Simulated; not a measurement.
**From HSE06 to G0W0: BaZrO3 (Pm-3m)**

Aim: the quasiparticle gap of BaZrO3 (Pm-3m), starting from HSE06.

Main program and level: unnamed code; HSE06, then G0W0 on it, plane waves, PAW.

## Step 1: The structure

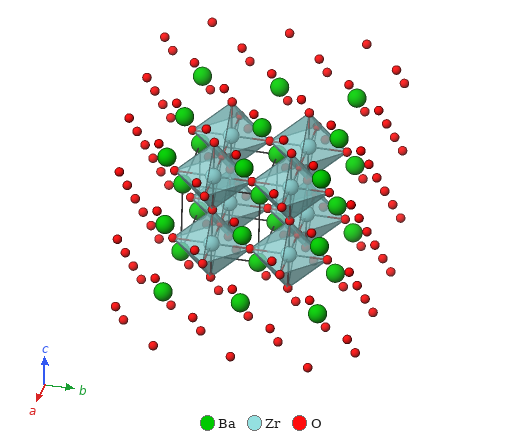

Start, viewed slightly off an axis; barium green, zirconium light teal, oxygen red. 2×2×2 cells are drawn. Some periodic images of atoms are drawn too.

The cell and positions come from the Crystallography Open Database and are kept as given unless a step says otherwise. Spin-orbit coupling is left out unless a step names it. The default PAW set here is soft_2. Its files were made with PBE.

## Step 2: The starting point: HSE06

HSE06 mixes in a quarter of exact exchange at short range.

This step: DFT, HSE06, plane waves, PAW.

The input, input.yaml:

```yaml
crystal:
  lattice:
    - [4.19134, 0.0, 0.0]
    - [0.0, 4.19134, 0.0]
    - [0.0, 0.0, 4.19134]
  atoms:
    - { symbol: Ba, position: [0.0, 0.0, 0.0] }
    - { symbol: Zr, position: [0.5, 0.5, 0.5] }
    - { symbol: O, position: [0.0, 0.5, 0.5] }
    - { symbol: O, position: [0.5, 0.0, 0.5] }
    - { symbol: O, position: [0.5, 0.5, 0.0] }
kpoints:
  mp_grid: { grid: [4, 4, 4] }
  band_path:
    path: [[0.0, 0.0, 0.0], [0.0, 0.5, 0.0], [0.5, 0.5, 0.0], [0.5, 0.5, 0.5]]
    npoints: 1
hamiltonian:
  xc: hse06
scf:
  occupations: { method: fixed }
  n_extra_bands: 5
output:
  forces: true
  stress: true
  eigenvalues: true
```

Started as:

```bash
dft run input.yaml --threads 3 --pin off --max-ram 64512MiB --backend cuda --events-out ev --progress --plain --runs-dir out --devices 1 --max-vram 24GiB  # rebuilt from the run's record
```

Numbers of over 12 decimals in the logs are rounded to 6 here.

What it wrote:

```text
Warning: output.stress: scf.convergence.dr2_threshold = 1e-7 eV (the SCF's general default) is looser than the 5e-10 eV advised for a printed stress (1e-10 eV for each atom of the cell: 5). What an SCF threshold leaves in a stress goes as its square root, and in the free energy as the threshold itself, and one threshold admits the most on a small cell: [figures from the program's tests cut] Set scf.convergence.dr2_threshold to 5e-10 eV or tighter. The threshold is an SCF's pass mark: one that does not reach it within its budget of iterations ends unconverged, or closes short of it on a stop that the run arms, and scf.convergence.dr2_threshold's page says what that costs each kind of run
Warning: output.stress: scf.exx.energy_threshold = 1e-6 eV is looser than the 5e-8 eV advised for a stress under a hybrid functional (1e-8 eV for each atom of the cell: 5). Every SCF of the exchange loop can meet its threshold on dr2 while the loop round them stops early: no threshold on dr2 bounds what that leaves in the stress. Set scf.exx.energy_threshold to 5e-8 eV or tighter. The threshold is the loop's pass mark: a loop that does not reach it within its budget of cycles ends unconverged, and scf.exx.energy_threshold's page has the law
scf.n_extra_bands = 5 over 20 filled bands (N_el = 40.0): the run solves 25 bands
GPUs: using 1 of 1 available (devices: 1).
Engine: dft, x86_64-unknown-linux-gnu
Pseudopotentials: kind: paw
Pseudopotential: Ba, paw, valence charge 10, recommended cutoff 420 eV (normal), Ba.paw
Pseudopotential: Zr, paw, valence charge 12, recommended cutoff 420 eV (normal), Zr.paw
Pseudopotential: O, paw, valence charge 6, recommended cutoff 420 eV (normal), O.paw
Functional definition: HSE06
  parameter a = 0.25
  parameter omega = 0.11/bohr
  exchange = pbe_x - a*pbe_x_sr(omega) + a*exact_x_sr(omega)
  correlation = pbe_c
davidson cushion auto → on  (no smearing: the cushion is to keep the highest requested band from converging to the state above it; pin scf.eigensolver.cushion to override)
device memory: the entry about to start is reckoned to put 0.6 GiB on a device that reports 70.2 GiB free (of which the cap on the GPU budget leaves the run 24.0 GiB)
GPU FFT provider: cuFFT
GPU libraries: cuBLAS 13.8.1, cuFFT 12.4.0, cuSOLVER 12.3.2
Crystal: 5 atoms, lattice volume = 73.631 Å³
Basis set: ecut = 420 eV, 1419 PW (Γ), exchange–correlation on 60×60×60 points (8 copies of the dense FFT grid, shifted against one another)
Bands: 25, of which v1, the nominal top of the filled ones, is band 20 counted from 1 (19 counted from 0)
Symmetry: 48 space group operations
Space group: Pm-3m (ITA 221), of the structure as read, at distance tolerance 4.2e-5 Å
k-points: 10 of 64
Non-local potential: Ba, projectors of the file, l = 0: 3, l = 1: 2, l = 2: 2, l = 3: 2
Non-local potential: Zr, projectors of the file, l = 0: 3, l = 1: 2, l = 2: 2, l = 3: 2
Non-local potential: O, projectors of the file, l = 0: 2, l = 1: 2, l = 2: 1
PAW form: soft (Blöchl's): semilocal exchange-correlation on the pseudo side does not see the compensation charge
PAW frozen core: Ba, regenerated for the run's functional, and the local potential with it (the file was generated under x = pbe(κ = 0.804, μ = 0.219515), c = pbe(β = 0.066725))
PAW frozen core: Zr, regenerated for the run's functional, and the local potential with it (the file was generated under x = pbe(κ = 0.804, μ = 0.219515), c = pbe(β = 0.066725))
PAW frozen core: O, regenerated for the run's functional, and the local potential with it (the file was generated under x = pbe(κ = 0.804, μ = 0.219515), c = pbe(β = 0.066725))
PAW one-centre angular grid: Ba, 194 points (default); XC on 64 Gauss nodes
PAW one-centre angular grid: Zr, 590 points (default); XC on 64 Gauss nodes
PAW one-centre angular grid: O, 110 points (default); XC on 96 Gauss nodes
Initial density: superposition of atomic densities (neutral atoms: chi_scale 0, normalization atom), corrected by the library's trained network
Initial wavefunctions: pseudopotential atomic-orbital guess
GPU buffer pool allocated for 27000 grid points (all kernels)
GPU transforms: local potential and band sums: pruned to the plane-wave sphere, on 30×30×30
Functional: x = pbe(κ = 0.804, μ = 0.219515), c = pbe(β = 0.066725), warm-up for x = pbe(κ = 0.804, μ = 0.219515) + 0.25 (exact − pbe) at short range (hse, ω = 0.207870 Å⁻¹), c = pbe(β = 0.066725); HSE06 as pw.x's `hse` composes it (authors' and Libxc's form: `xc: wpbeh`)
SCF iter   1: F=—  HF=-11844.659339 eV  |F-HF|=—  |Δ(HF+E_count)|=         —  Δρ=9.52e-4  dr2=3.33e-4  ethr=1.77e-3  ⟨swp⟩=2.0  Hψ=1851  notcnv=0
preconditioner: auto → none  [insulator: Δε(μ)=3.235 eV  Ē_g=16.187 eV  n_scr=18 (ndim 8)  ℏωp=26.7 eV  f_vac=0.000]
SCF iter   2: F=-11844.660616 eV  HF=-11844.660528 eV  |F-HF|=8.82e-5  |Δ(HF+E_count)|=   1.19e-3  Δρ=4.28e-4  dr2=6.25e-5  ethr=8.32e-7  ⟨swp⟩=8.5  Hψ=1181  notcnv=0  defer=12
SCF 1 stopped early in 2 iterations: F = -11844.660616 eV  dr2 = 6.25e-5
  greatest PAW one-centre occupation: 0.995 electrons in one spin orbital (limit 2), on the Zr atom at site 1 (counted from 0), in its partial waves of l = 0
device memory: the entry about to start is reckoned to put 1.2 GiB on a device that reports 70.3 GiB free (of which the cap on the GPU budget leaves the run 24.0 GiB)
GPU FFT provider: cuFFT
GPU libraries: cuBLAS 13.8.1, cuFFT 12.4.0, cuSOLVER 12.3.2
Initial density: handed on by an earlier stage of this run
Initial wavefunctions: those handed on with the density
GPU buffer pool allocated for 27000 grid points (all kernels)
GPU transforms: local potential and band sums: pruned to the plane-wave sphere, on 30×30×30
Functional: x = pbe(κ = 0.804, μ = 0.219515) + 0.25 (exact − pbe) at short range (hse, ω = 0.207870 Å⁻¹), c = pbe(β = 0.066725); HSE06 as pw.x's `hse` composes it (authors' and Libxc's form: `xc: wpbeh`)
Exchange kernel: α = 0.2500, screened, ω = 0.2079 Å⁻¹, Wigner–Seitz truncation, v(0) = 1038.5161 eV·Å³, q-mesh 4×4×4, nearest image of the exchange supercell L = 16.77 Å, pair-density grid 24×24×24, without the augmentation charges, whose exchange is taken in its separable form by FFT convolution over the k-point mesh (sized by the pseudopotential files, 30×30×30 at the most), smooth part of the exact exchange by density-matrix convolution in up to 2.51 GiB of GPU memory as planned if the GPU has room (build and FFT work areas not counted)
Frozen-core exchange: fock
SCF iter   1: F=—  HF=-11851.503159 eV  |F-HF|=—  |Δ(HF+E_count)|=         —  Δρ=1.07e-2  dr2=1.37e-1  ethr=1.56e-6  ⟨swp⟩=8.1  Hψ=1504  notcnv=0
preconditioner: auto → none  [insulator: Δε(μ)=5.011 eV  Ē_g=18.538 eV  n_scr=18 (ndim 8)  ℏωp=26.7 eV  f_vac=0.000]
SCF iter   2: F=—  HF=-11851.466972 eV  |F-HF|=—  |Δ(HF+E_count)|=   3.62e-2  Δρ=8.95e-3  dr2=4.29e-2  ethr=1.56e-6  ⟨swp⟩=7.2  Hψ=1357  notcnv=0
SCF iter   3: F=—  HF=-11851.458048 eV  |F-HF|=—  |Δ(HF+E_count)|=   8.92e-3  Δρ=2.20e-3  dr2=4.76e-3  ethr=1.56e-6  ⟨swp⟩=5.3  Hψ=1033  notcnv=0
SCF iter   4: F=—  HF=-11851.476830 eV  |F-HF|=—  |Δ(HF+E_count)|=   1.88e-2  Δρ=1.66e-3  dr2=2.71e-3  ethr=1.56e-6  ⟨swp⟩=4.8  Hψ=956  notcnv=0
SCF iter   5: F=—  HF=-11851.476007 eV  |F-HF|=—  |Δ(HF+E_count)|=   8.23e-4  Δρ=3.53e-4  dr2=8.47e-5  ethr=1.56e-6  ⟨swp⟩=4.0  Hψ=746  notcnv=0
SCF iter   6: F=-11851.476207 eV  HF=-11851.476215 eV  |F-HF|=7.23e-6  |Δ(HF+E_count)|=   2.07e-4  Δρ=1.35e-4  dr2=1.28e-5  ethr=1.65e-7  ⟨swp⟩=4.7  Hψ=836  notcnv=0
SCF 2 stopped early in 6 iterations: F = -11851.476207 eV  dr2 = 1.28e-5
  greatest PAW one-centre occupation: 0.993 electrons in one spin orbital (limit 2), on the Zr atom at site 1 (counted from 0), in its partial waves of l = 0
hybrid outer 1: dexx = +2.147e-2 eV, tail = 5.29e-5 eV
GPU FFT provider: cuFFT
GPU libraries: cuBLAS 13.8.1, cuFFT 12.4.0, cuSOLVER 12.3.2
GPU buffer pool allocated for 27000 grid points (all kernels)
GPU transforms: local potential and band sums: pruned to the plane-wave sphere, on 30×30×30
Exchange kernel: α = 0.2500, screened, ω = 0.2079 Å⁻¹, Wigner–Seitz truncation, v(0) = 1038.5161 eV·Å³, q-mesh 4×4×4, nearest image of the exchange supercell L = 16.77 Å, pair-density grid 24×24×24, without the augmentation charges, whose exchange is taken in its separable form by FFT convolution over the k-point mesh (sized by the pseudopotential files, 30×30×30 at the most), smooth part of the exact exchange by density-matrix convolution in up to 2.51 GiB of GPU memory as planned if the GPU has room (build and FFT work areas not counted)
Frozen-core exchange: fock
SCF iter   1: F=—  HF=-11851.475979 eV  |F-HF|=—  |Δ(HF+E_count)|=         —  Δρ=3.24e-5  dr2=3.42e-7  ethr=6.62e-7  ⟨swp⟩=3.2  Hψ=567  notcnv=0
preconditioner: auto → none  [insulator: Δε(μ)=4.713 eV  Ē_g=14.267 eV  n_scr=18 (ndim 8)  ℏωp=23.7 eV  f_vac=0.000]
SCF iter   2: F=—  HF=-11851.475982 eV  |F-HF|=—  |Δ(HF+E_count)|=   2.89e-6  Δρ=3.03e-5  dr2=5.65e-7  ethr=6.03e-10  ⟨swp⟩=7.6  Hψ=1222  notcnv=0
iter 3 solved again at ethr=4.02e-11 eV; its pass at ethr=6.03e-10 eV (dr2=1.61e-8 eV) is discarded
SCF iter   3: F=—  HF=-11851.475981 eV  |F-HF|=—  |Δ(HF+E_count)|=   1.42e-7  Δρ=9.88e-6  dr2=3.34e-8  ethr=4.02e-11  ⟨swp⟩=3.3  Hψ=1336  notcnv=0
SCF iter   4: F=-11851.475982 eV  HF=-11851.475982 eV  |F-HF|=3.67e-9  |Δ(HF+E_count)|=   1.03e-7  Δρ=2.46e-6  dr2=4.76e-9  ethr=3.95e-11  ⟨swp⟩=5.6  Hψ=903  notcnv=0
SCF 3 converged in 4 iterations: F = -11851.475982 eV  dr2 = 4.76e-9
  Residual-converged pass: ⟨swp⟩=3.1  Hψ=561  notcnv=0  max |occ|·‖R‖ = 2.4e-6 eV (tolerance 2.4e-6 eV)  dr2=4.84e-9  dr2_onsite=2.24e-10  max |Δocc| = 0.0e0
hybrid outer 2: dexx = +1.076e-6 eV, tail = 1.76e-8 eV, Δε = 2.88e-3 eV (about 6.80e-5 eV left of the loop's levels)
device memory: the entry about to start is reckoned to put 0.4 GiB on a device that reports 73.6 GiB free (of which the cap on the GPU budget leaves the run 24.0 GiB)
NSCF: frozen V_eff on 4 k-points
hybrid SCF converged: 2 outer / 10 inner (+2 warm-up), last move |dexx| = 1.08e-6 eV, tail = 1.76e-8 eV
Stability not checked: this state was not tested for a lower state beside it, because the functional holds exact exchange (a hybrid, or Hartree-Fock), whose exchange loop this test does not read (fock_operator; see scf.lower_state_search)
Free energy (F): -11851.475982 eV
Frozen-core exchange: fock
Harris-Foulkes:  -11851.475982 eV  (|F-HF|=3.67e-9)
Internal energy: -11851.475982 eV  (E = F + TS)
E sigma→0 (E₀):  -11851.475982 eV
Fermi energy:    8.803349 eV
--- Per-component energies (eV) ---
  E_band       = -163.676013
  E_kinetic    = 1036.025447
  E_local      = -1935.681984  (includes V_loc(G=0)·N_el)
  E_nonlocal   = 270.682667
  E_hartree    = 687.247159
  E_xc         = -446.470837
  E_vxc        = -490.890116  (∫ρ·V_xc dr)
  E_exx        = -109.280830  (= α·E_x^exact, valence–valence)
  E_paw        = -8659.605607  (= ΣΔE_a)
  E_vpaw       = -199.753431  (= ΣTr[D̂ρ^β])
  E_aug_tail   = 0.007302  (compensation charges beyond the density's cutoff)
  E_ewald      = -2693.776990
  E_core_change = -0.622306  (= ΣΔE_core)
  E_smearing   = -0.000000  (= −TS)
  E_closure    = -0.000002  (closes the sum)
  Σ components = -11851.475982   (vs F -11851.475982, Δ=0.00e0)
--- Forces (eV/Å), atoms counted from 1 ---
  atom   1  Ba    -0.00000000     0.00000000     0.00000000
  atom   2  Zr     0.00000000     0.00000000     0.00000000
  atom   3  O      0.00000000    -0.00000000     0.00000000
  atom   4  O      0.00000000    -0.00000000     0.00000000
  atom   5  O      0.00000000     0.00000000     0.00000000
  max |Σ_I F_I| component: 3.87e-27 eV/Å
--- Stress (GPa, compression-positive) ---
        0.107249       0.000000       0.000000
        0.000000       0.107249       0.000000
       -0.000000       0.000000       0.107249
  P = ⅓ Tr σ = 0.1072 GPa (1.072 kbar)
--- Band table (eV; the first three rows and the last of 10) ---
  k-point 0: bands = [... 16 lower, 7.7203, 8.5341, 8.5341, 8.5341, 13.5158, 13.5158, 13.5158, 15.0244, ... 1 higher]
  k-point 1: bands = [... 16 lower, 7.3807, 7.4640, 8.3638, 8.3638, 13.7059, 14.7691, 14.7691, 15.9055, ... 1 higher]
  k-point 2: bands = [... 16 lower, 6.9908, 7.0829, 8.2584, 8.2584, 13.9322, 16.2139, 16.2139, 16.9011, ... 1 higher]
  k-point 9: bands = [... 16 lower, 6.1564, 8.8033, 8.8033, 8.8033, 16.4121, 16.4121, 16.4121, 17.6539, ... 1 higher]
```

Run time: 19 s. Hardware: 1 × NVIDIA H100 80GB HBM3 (shared by 3 runs) with 3 threads of AMD EPYC 7R13 (Zen 3), shared host; peak memory 2 GiB; 32 s of CPU time.

The column dr2 measures how far the density is from self-consistency, as an energy; F and HF (Harris–Foulkes) agree once it is small.

Numbers from this step:

```yaml
gap: 4.712 eV
valence_top_at: R
conduction_bottom_at: Γ
least_direct_gap: 4.982 eV
exact_exchange_fraction: 0.25
```

Over mesh and listed points the gap is 4.712 eV, from k = (0.500, 0.500, 0.500) to k = Γ. The least direct gap found is 4.982 eV, at k = Γ. The program's warnings for this run: stress exchange threshold loose; stress scf threshold loose.

(Part 1 of 2 ends here.)

[Paths, hosts, dates, memory and timing lines, banners, echoed tables and standing remarks are left out of the program output.]

[Logs are printed without paths, hosts, clocks, repeated set-up lines and the standing remarks that a program may print on its own settings, such as how far it seeks lower states.]

[Runs of the session that timed out or met a known fault of the program may be left out.]

[Cells called generated may have been cut or substituted from an entry of the Crystallography Open Database or the Materials Project.]

[Hosts, paths, dates, database ids (printed as entryN), source tags and the programs' standing remarks are cut or masked in the printed files.]

[Where an RPA ε∞ is given, it is that of the G0W0 mesh and is not shown converged in it. Names of k-points follow the symmetry that the program found, which can be lower than the space group named. Band edges on a path are those of the sampled points; other points can move an edge, and change direct to indirect where valleys lie close.]

[Hybrid gaps are those of their k-mesh and are not shown converged in it.]
